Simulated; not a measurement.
# AlAs (F-43m): optical mode 2 T2, moving along [001] against strain, fitted and tested on a withheld row

System: AlAs (F-43m), 1 Al and 1 As in the cell. From the study “AlAs (F-43m): modes against uniaxial strain along [110]”.

Method: DFT PBE, scalar-relativistic, plane waves, PAW; PAW set soft_1. Settings shared by all rows: cutoff 420 eV. With the field response the log warns that the k mesh is coarse for the force constants too, so the frequencies are to be taken as unconverged. These are harmonic frequencies at zero temperature: anharmonic shifts, linewidths and thermal expansion are left out. Only the zone centre was solved, so an instability at another wavevector cannot show here.

Without the LO-TO term; optical modes are counted from below at rest and tracked from member to member by their patterns, and modes that stay within 0.3 cm⁻¹ of each other stand once; labels, where given, are those at rest; the edges not held and the atoms are relaxed in each cell.

The table, with one value held back:

```csv
strain (%),"optical mode 2 T2, moving along [001] (cm⁻¹)"
-4,?
-3,353.38
-2,350.66
-1,347.98
0,345.39
1,342.81
2,340.31
3,337.87
4,335.50
```

**Question.** Choose a law, fit it, and give the withheld optical mode 2 T2, moving along [001] (strain = -4 %).

**Law.** A mode that keeps its pattern shifts smoothly with strain, linearly at first; a cubic holds the slope and its change. In symbols, ω = c0 + c1 x + c2 x² + c3 x³, x in %, with optical mode 2 T2, moving along [001] in cm⁻¹.

**Fit.** Least squares on 8 rows gives c0 = 345.375, c1 = -2.5894, c2 = 0.027857 and c3 = 5.5556e-4.

```
strain (%)  computed      fit  computed − fit
        -3    353.38  353.379           0.001
        -2    350.66  350.661          -0.001
        -1    347.98  347.992          -0.012
         0    345.39  345.375           0.015
         1    342.81  342.814          -0.004
         2    340.31  340.312          -0.002
         3    337.87  337.873          -0.003
         4    335.50  335.499           0.001
```

At zero strain the mode shifts by -2.59 cm⁻¹, or -0.75 %, for each percent of strain.

**Prediction.** At strain = -4 % the law predicts 356.143 cm⁻¹. The computed value is 356.15 cm⁻¹, within one unit of its last digit of the prediction. The row lies beyond the fitted rows, so this is an extrapolation. The miss is of the size of the rounding of the printed values.

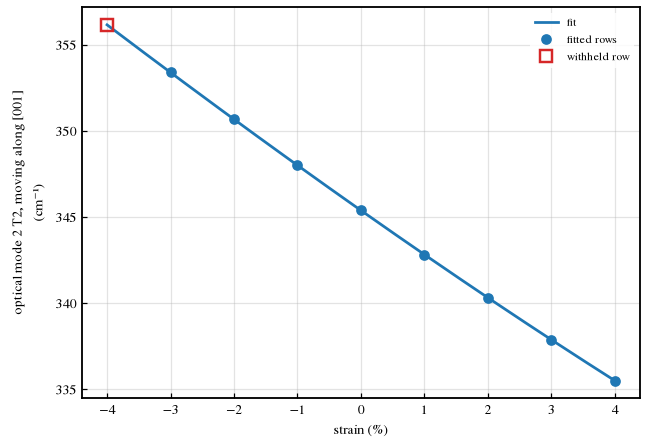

The rows, the fitted law and the withheld row.

Wall times in the study that this comes from, which may hold more runs than are used here (PBE, AlAs, 2 atoms, cutoff 420 eV), all on 4 threads of Arm Neoverse V2, shared host:

| run | k-mesh | runs | wall time |
| --- | --- | --- | --- |
| cell relaxation | 8×8×8 | 1 | 2.2 s |
| cell relaxation | 12×12×12 | 9 | 2.5 to 16 s each |
| DFPT phonons | 12×12×12 | 9 | 30 to 33 s each |

[Logs are printed without paths, hosts, clocks, repeated set-up lines and the standing remarks that a program may print on its own settings, such as how far it seeks lower states.]

[Hosts, paths, dates, database ids (printed as entryN), source tags and the programs' standing remarks are cut or masked in the printed files.]
